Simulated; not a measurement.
# Dielectric response of MgO (110) films, part 5 of 5

Aim: the electronic and static ε of rocksalt MgO (110) from films of several thicknesses in a field.

Plane-wave DFT, PBE, built-in PAW (the session's first sound run).

So far. Step 26 (The bulk crystal): The gap is 4.76 eV. Step 27 (Band edges against the vacuum, levels PBE): The program warns that the averaged potential varies by 0.17 eV in the slab's middle, which these edges carry as an error.

## (28) The bulk with HSE06, k-mesh 8×8×8

This step: plane-wave DFT, HSE06, built-in PAW.

System of this step: rocksalt MgO. The structure is cubic, space group Fm-3m (No. 225). Conventional cell: a = 4.210 Å, b = 4.210 Å, c = 4.210 Å, α = 90.00°, β = 90.00°, γ = 90.00°. Mg has 6 O at 2.10 Å nearest. Nearest to O lie 6 Mg at 2.10 Å. Farther neighbours and most contacts between anions are not listed.

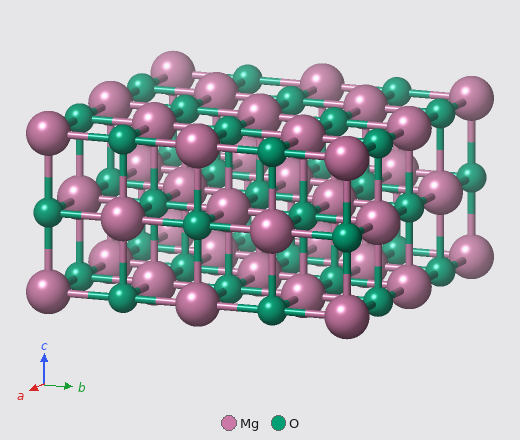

The cell of this step (magnesium pink, oxygen teal). 2×2×1 conventional cells are drawn. Some periodic images of atoms are drawn too.

A hybrid functional removes part of the gap error, and is affordable in the small bulk cell.

input.yaml reads:

```yaml
crystal:
  lattice:
    - [0.0, 2.105, 2.105]
    - [2.105, 0.0, 2.105]
    - [2.105, 2.105, 0.0]
  atoms:
    - { symbol: Mg, position: [0.0, 0.0, 0.0] }
    - { symbol: O, position: [0.5, 0.5, 0.5] }
kpoints:
  mp_grid: { grid: [8, 8, 8] }
hamiltonian:
  xc: hse06
scf:
  occupations: { method: fixed }
  convergence: { dr2_threshold: 1.0e-08 }
output:
  eigenvalues: true
checkpoint:
  write: bulk-hse.run
  compress: false
  write_wavefunctions: false
```

Command:

```sh
$ dft run input.yaml --threads 4 --pin off --max-ram 8192MiB --backend cpu --events-out ev --progress --plain --runs-dir out
```

Numbers of over 12 decimals in the logs are rounded to 6 here.

The log of the run:

```text
[...]
davidson cushion auto → on  (no smearing: the cushion is to keep the highest requested band from converging to the state above it; pin scf.eigensolver.cushion to override)
Crystal: 2 atoms, lattice volume = 18.655 Å³
Basis set: ecut = 420 eV, 339 PW (Γ)
Bands: 12, of which v1, the nominal top of the filled ones, is band 8 counted from 1 (7 counted from 0)
Symmetry: 48 space group operations
[...]
k-points: 29 of 512
[...]
SCF iter   1: F=—  HF=-2494.130715 eV  |F-HF|=—  |Δ(HF+E_count)|=         —  Δρ=6.52e-4  dr2=2.79e-5  ethr=1.77e-3  ⟨swp⟩=2.2  Hψ=2491  notcnv=0
[...]
SCF iter   2: F=-2494.130874 eV  HF=-2494.130837 eV  |F-HF|=3.76e-5  |Δ(HF+E_count)|=   1.22e-4  Δρ=3.25e-4  dr2=4.88e-6  ethr=1.74e-7  ⟨swp⟩=4.2  Hψ=1147  notcnv=0  defer=1
SCF 1 stopped early in 2 iterations: F = -2494.130874 eV  dr2 = 4.88e-6
[...]
Exchange kernel: α = 0.2500, screened, ω = 0.2079 Å⁻¹, Wigner–Seitz truncation, v(0) = 1046.5984 eV·Å³, q-mesh 8×8×8, nearest image of the exchange supercell L = 23.82 Å, pair-density grid 12×12×12, without the augmentation charges, whose exchange is taken in its separable form by FFT convolution over the k-point mesh (sized by the pseudopotential files, 18×18×18 at the most), smooth part of the exact exchange by density-matrix convolution
Frozen-core exchange: fock
SCF iter   1: F=—  HF=-2494.348092 eV  |F-HF|=—  |Δ(HF+E_count)|=         —  Δρ=7.74e-3  dr2=5.97e-3  ethr=3.05e-7  ⟨swp⟩=6.2  Hψ=1769  notcnv=0
[...]
SCF iter   6: F=-2494.348641 eV  HF=-2494.348643 eV  |F-HF|=1.82e-6  |Δ(HF+E_count)|=   2.30e-5  Δρ=1.09e-4  dr2=2.47e-6  ethr=2.20e-9  ⟨swp⟩=3.5  Hψ=1071  notcnv=0
SCF 2 stopped early in 6 iterations: F = -2494.348641 eV  dr2 = 2.47e-6
hybrid outer 1: dexx = +3.400e-3 eV, tail = 3.78e-5 eV
[...]
Frozen-core exchange: fock
SCF iter   1: F=—  HF=-2494.348606 eV  |F-HF|=—  |Δ(HF+E_count)|=         —  Δρ=7.74e-5  dr2=9.76e-7  ethr=1.18e-6  ⟨swp⟩=2.0  Hψ=812  notcnv=0
[...]
SCF iter   4: F=-2494.348606 eV  HF=-2494.348606 eV  |F-HF|=9.09e-12  |Δ(HF+E_count)|=   7.92e-9  Δρ=7.58e-7  dr2=2.28e-10  ethr=7.41e-11  ⟨swp⟩=3.0  Hψ=982  notcnv=0
SCF 3 converged in 4 iterations: F = -2494.348606 eV  dr2 = 2.28e-10
hybrid outer 2: dexx = +1.469e-7 eV, tail = 9.63e-9 eV, Δε = 3.71e-3 eV (about 1.30e-4 eV left of the loop's levels)
hybrid SCF converged: 2 outer / 10 inner (+2 warm-up), last move |dexx| = 1.47e-7 eV, tail = 9.63e-9 eV
[...]
Free energy (F): -2494.348606 eV
Frozen-core exchange: fock
[...]
Internal energy: -2494.348606 eV  (E = F + TS)
E sigma→0 (E₀):  -2494.348606 eV
Fermi energy:    6.899583 eV
[...]
--- Band table (eV; the first three rows and the last of 29) ---
  k-point 0: bands = [... 4 lower, -11.9212, 6.8996, 6.8996, 6.8996, 13.3978, 24.6920, 24.6920, 24.6920]
  k-point 1: bands = [... 4 lower, -11.7435, 5.9274, 6.7873, 6.7873, 14.3255, 22.9743, 25.0737, 25.0737]
  k-point 2: bands = [... 4 lower, -11.2838, 4.1034, 6.5285, 6.5285, 15.8447, 21.4800, 25.6226, 25.6226]
  k-point 28: bands = [... 4 lower, -10.2350, 3.7513, 3.7513, 5.0078, 20.5844, 20.5844, 21.1945, 24.6121]
```

Wall time 3.9 s (4 threads of Arm Neoverse V1, shared host); peak memory 0.89 GiB.

Numbers from this step:

- gap on the k-mesh: 6.498 eV

The gap is 6.50 eV.

## (29) Band edges against the vacuum, levels HSE06

This step: plane-wave DFT, PBE, built-in PAW; band edges against the vacuum, bulk levels by HSE06.

System of this step: MgO (110), 12 units. The cell holds 24 atoms: 12 Mg and 12 O. Its edges and angles: a = 2.977 Å, b = 4.210 Å, c = 34.373 Å, α = 90.0°, β = 90.0°, γ = 90.0°. It derives from MgO (rocksalt MgO). Vacuum lies along c.

The same line-up with the hybrid's levels.

align.yaml reads:

```yaml
surface:
  bulk: { run: bulk.run, levels_from: { run: bulk-hse.run } }
  slab: { run: end12.run, axis: 3 }
  face: plus
  period: 1.48846
```

Command:

```sh
$ dft align-bands align.yaml -- --threads 4 --pin off
```

The log of the run:

```text
plus face
ionisation energy 6.637 eV
electron affinity 0.139 eV
  bulk: levels by hse06 on the potential of pbe; from 16.44 to 17.93 Å its average varies by 0.1722 eV and climbs by -0.0000; the bulk's density to 1.65 % (its layers are strained against the bulk's: take a thicker slab or side, or run the bulk at their strain)
  vacuum: slopes by 0.0001 eV/Å; line-up 10.5509 eV
  of the bulk's run: of the levels' run: its band edges are its mesh's, and a band can turn off it. A run with kpoints.band_path: { path: [VBM, CBM], npoints: 1 } finds the zone's; its band edges are of a coarser mesh than the slab's or the interface's, whose density can shift them: a run under levels_from is taken as it is
[...]
```

Elapsed: 0.1 s, on 4 threads.

Numbers from this step:

| Quantity | Value |
| --- | --- |
| ionisation energy | 6.637 eV |
| electron affinity | 0.1386 eV |

Check by hand: ionisation energy less affinity, 6.64 − (0.14) = 6.50 eV, is the bulk gap at this level.

The program warns that the averaged potential varies by 0.17 eV in the slab's middle, which these edges carry as an error.

## (30) A changed input

This step: plane-wave DFT, PBE, built-in PAW.

System of this step: MgO (110), 5 units. The cell holds 10 atoms: 5 Mg and 5 O. Its edges and angles: a = 2.977 Å, b = 4.210 Å, c = 23.954 Å, α = 90.0°, β = 90.0°, γ = 90.0°. It derives from MgO (rocksalt MgO). Vacuum lies along c.

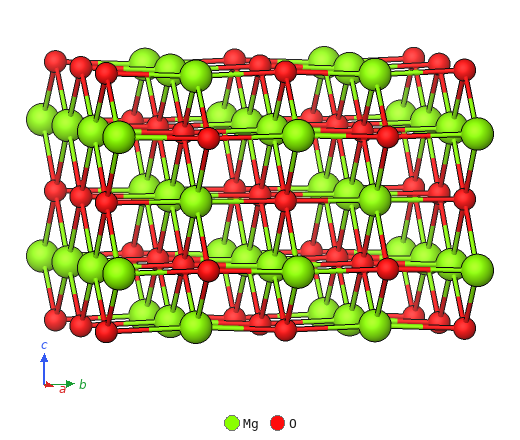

The cell of this step (magnesium green, oxygen red). 3×2×1 cells are drawn. Some periodic images of atoms are drawn too.

A run with a changed input: it repeats the earlier run at 0.05 V/Å, 5 units with efield.ramp_width from 0.06 to 0.04 and efield.dipole_correction from true to false.

input.yaml reads:

```yaml
crystal:
  lattice:
    - [2.97691955, 0.0, 0.0]
    - [0.0, 4.21, 0.0]
    - [0.0, 0.0, 23.9538390976]
  atoms:
    - { symbol: Mg, position: [0.5, 0.5, 0.379123233] }
    - { symbol: O, position: [0.5, 0.0, 0.3756539323] }
    - { symbol: Mg, position: [0.0, 0.0, 0.4343001501] }
    - { symbol: O, position: [0.0, 0.5, 0.4362804128] }
    - { symbol: Mg, position: [0.5, 0.5, 0.5000000008] }
    - { symbol: O, position: [0.5, 0.0, 0.4999999998] }
    - { symbol: Mg, position: [0.0, 0.0, 0.5656998509] }
    - { symbol: O, position: [0.0, 0.5, 0.5637195849] }
    - { symbol: Mg, position: [0.5, 0.5, 0.6208767726] }
    - { symbol: O, position: [0.5, 0.0, 0.6243460629] }
kpoints:
  mp_grid: { grid: [10, 6, 1] }
hamiltonian:
  xc: pbe
scf:
  occupations: { method: fixed }
  convergence: { dr2_threshold: 1.0e-10 }
efield:
  axis: 3
  dipole_correction: false
  ramp_position: 0.97
  ramp_width: 0.04
  amplitude: 0.05
output:
  write_potential: true
  write_density: true
  volumetric_format: npy
```

Command:

```sh
$ dft run input.yaml --threads 4 --pin off --max-ram 8192MiB --backend cpu --events-out ev --progress --plain --runs-dir out
```

The log of the run:

```text
[...]
Crystal: 10 atoms, lattice volume = 300.209 Å³
Basis set: ecut = 420 eV, 5799 PW (Γ)
Bands: 50, of which v1, the nominal top of the filled ones, is band 40 counted from 1 (39 counted from 0)
Symmetry: 4 space group operations
k-points: 24 of 60
[...]
SCF iter   1: F=—  HF=-12467.263015 eV  |F-HF|=—  |Δ(HF+E_count)|=         —  Δρ=1.81e-3  dr2=1.55e-2  ethr=1.77e-3  p=0.000 e·Å  V_vac-E_F(+/−)=4.98/3.88 eV  ⟨swp⟩=5.9  Hψ=4318  notcnv=0  defer=187
[...]
SCF iter  11: F=-12467.263183 eV  HF=-12467.263183 eV  |F-HF|=1.27e-10  |Δ(HF+E_count)|=  1.02e-10  Δρ=1.26e-7  dr2=2.99e-11  ethr=1.00e-12  p=0.031 e·Å  V_vac-E_F(+/−)=5.02/3.96 eV  ⟨swp⟩=26.0  Hψ=7262  notcnv=0
SCF 1 converged in 11 iterations: F = -12467.263183 eV  dr2 = 2.99e-11
[...]
SCF converged after 11 iterations
Free energy (F): -12467.263183 eV
[...]
Internal energy: -12467.263183 eV  (E = F + TS)
E sigma→0 (E₀):  -12467.263183 eV
Fermi energy:    -0.232219 eV
Dipole field:    D = 0.018694 V/Å  (p = 0.031015 e·Å, saw-weighted)
Work function:   not extracted (applied field tilts the vacuum); planar V_es + V_field profile in the machine report
[...]
--- Band table (eV; the first three rows and the last of 24) ---
  k-point 0: bands = [... 36 lower, -1.3456, -1.2461, -0.3479, -0.2322, 1.5739, 2.0576, 3.9145, 4.5531, ... 6 higher]
  k-point 1: bands = [... 36 lower, -1.2846, -1.2394, -0.3705, -0.2544, 1.9813, 2.2842, 4.1710, 4.8026, ... 6 higher]
  k-point 2: bands = [... 36 lower, -1.3749, -1.1856, -0.4140, -0.2970, 2.5983, 2.8068, 4.8779, 5.4724, ... 6 higher]
  k-point 23: bands = [... 36 lower, -1.8197, -1.7159, -1.4545, -0.9164, 4.5709, 4.9326, 6.6971, 6.8956, ... 6 higher]
```

Run time: 13 s. Hardware: 4 threads; peak memory 0.78 GiB.

| quantity | this run | earlier run | difference |
| --- | --- | --- | --- |
| dipole along the normal (e·Å) | 0.03102 | 0.02258 | 0.0084 |
| gap on the k-mesh (eV) | 1.806 | 1.829 | -0.023 |

With the dipole correction off, the periodic images add a field of their own to the typed one.

What moves beyond 0.01 in its unit (for the dipole 0.5 % and 5e-5 e·Å): dipole along the normal (+0.00844 e·Å) and gap on the k-mesh (-0.0228 eV).

These numbers are not those of the isolated slab.

## (31) A changed input: efield.ramp_width = 0.15

Another changed input: it repeats the earlier run at 0.05 V/Å, 5 units with efield.ramp_width from 0.06 to 0.15.

Edit input.yaml of step 30 so:

```diff
@@ -25,5 +25,5 @@
   axis: 3
-  dipole_correction: false
+  dipole_correction: true
   ramp_position: 0.97
-  ramp_width: 0.04
+  ramp_width: 0.15
   amplitude: 0.05
```

The log of the run:

```text
[...]
Crystal: 10 atoms, lattice volume = 300.209 Å³
Basis set: ecut = 420 eV, 5799 PW (Γ)
Bands: 50, of which v1, the nominal top of the filled ones, is band 40 counted from 1 (39 counted from 0)
Symmetry: 4 space group operations
k-points: 24 of 60
[...]
SCF iter   1: F=—  HF=-12478.039233 eV  |F-HF|=—  |Δ(HF+E_count)|=         —  Δρ=9.78e-2  dr2=3.48e1  ethr=3.10e-3  p=0.030 e·Å  D=1.78e-2 V/Å  ΔV_dip=-0.43 eV  dr2_dipole=2.40e-4  V_vac-E_F(+/−)=12.35/11.78 eV  ⟨swp⟩=6.0  Hψ=4517  notcnv=0  defer=178
[...]
SCF iter  14: F=-12467.262971 eV  HF=-12467.262971 eV  |F-HF|=7.46e-11  |Δ(HF+E_count)|=  8.91e-11  Δρ=1.28e-7  dr2=3.06e-11  ethr=1.00e-12  p=0.023 e·Å  D=1.36e-2 V/Å  ΔV_dip=-0.33 eV  dr2_dipole=2.94e-14  V_vac-E_F(+/−)=4.90/4.24 eV  ⟨swp⟩=23.5  Hψ=6517  notcnv=0
SCF 1 converged in 14 iterations: F = -12467.262971 eV  dr2 = 3.06e-11
[...]
SCF converged after 14 iterations
[...]
Free energy (F): -12467.262971 eV
[...]
Internal energy: -12467.262971 eV  (E = F + TS)
E sigma→0 (E₀):  -12467.262971 eV
Fermi energy:    -0.298965 eV
Dipole field:    D = 0.013603 V/Å  (p = 0.022569 e·Å, saw-weighted, corrected)
Work function:   not extracted (applied field tilts the vacuum); planar V_es + V_field profile in the machine report
[...]
--- Band table (eV; the first three rows and the last of 24) ---
  k-point 0: bands = [... 36 lower, -1.3985, -1.2971, -0.3832, -0.2990, 1.5300, 2.0004, 3.9990, 4.4573, ... 6 higher]
  k-point 1: bands = [... 36 lower, -1.3356, -1.2923, -0.4058, -0.3212, 1.9434, 2.2209, 4.2649, 4.7062, ... 6 higher]
  k-point 2: bands = [... 36 lower, -1.4259, -1.2403, -0.4491, -0.3639, 2.5707, 2.7329, 4.9794, 5.3832, ... 6 higher]
  k-point 23: bands = [... 36 lower, -1.8753, -1.7720, -1.5031, -0.9700, 4.5262, 4.8754, 6.6731, 6.8177, ... 6 higher]
```

Wall time 15 s (4 threads); peak memory 0.77 GiB; 57 s of CPU time.

This step gave:

* gap on the k-mesh: 1.829 eV
* dipole along the normal: 0.02257 e·Å

| quantity | this run | earlier run | difference |
| --- | --- | --- | --- |
| dipole along the normal (e·Å) | 0.02257 | 0.02258 | -9.2e-6 |
| gap on the k-mesh (eV) | 1.829 | 1.829 | 2.1e-5 |

Nothing in the table moves by 0.01 in its unit (for the dipole 0.5 % and 5e-5 e·Å).

## (32) What came out

- electronic ε from the thickness series: 3.22
- static ε from the thickness series: 10.3
- local electronic ε, middle of 12 units: 3.24
- ionisation energy, levels by PBE: 5.38 eV
- electron affinity, levels by PBE: 0.626 eV
- ionisation energy, levels by HSE06: 6.64 eV
- electron affinity, levels by HSE06: 0.139 eV

The films give an electronic ε of 3.22 and a static ε of 10.3. The slope of the series and the field inside the thickest film give 3.22 and 3.24, in agreement. Ions raise ε from 3.22 to 10.3. The static value rests on two thicknesses alone. HSE06 levels deepen the valence edge by 1.25 eV on the same PBE surface dipole. The alignment warns that the averaged potential still varies by 0.17 eV in the slab's middle, which the band edges carry as an error. The in-plane lattice constants are held at typed bulk values. Semilocal functionals tend to overestimate the electronic ε a little.

Calculation against experiment:

| quantity | measured | PBE, slope of the films |
| --- | --- | --- |
| ε∞ (high-frequency dielectric constant) | 2.95 | 3.22 (+9.1 %) |

Measured values from arxiv:0704.2267 (2007).

Verdict: The ε∞ is off by +9.1 %: fair agreement. The grades are ours: good and fair within 7 and 18 % for the ε∞.

[Logs are printed without paths, hosts, clocks, repeated set-up lines and the standing remarks that a program may print on its own settings, such as how far it seeks lower states.]

[Hosts, paths, dates, database ids (printed as entryN), source tags and the programs' standing remarks are cut or masked in the printed files.]

[Maps of the electrostatic potential energy from the program leave out the sawtooth potential of an applied field or a dipole correction, so their vacuum need not be flat; planar profiles and work functions include it.]
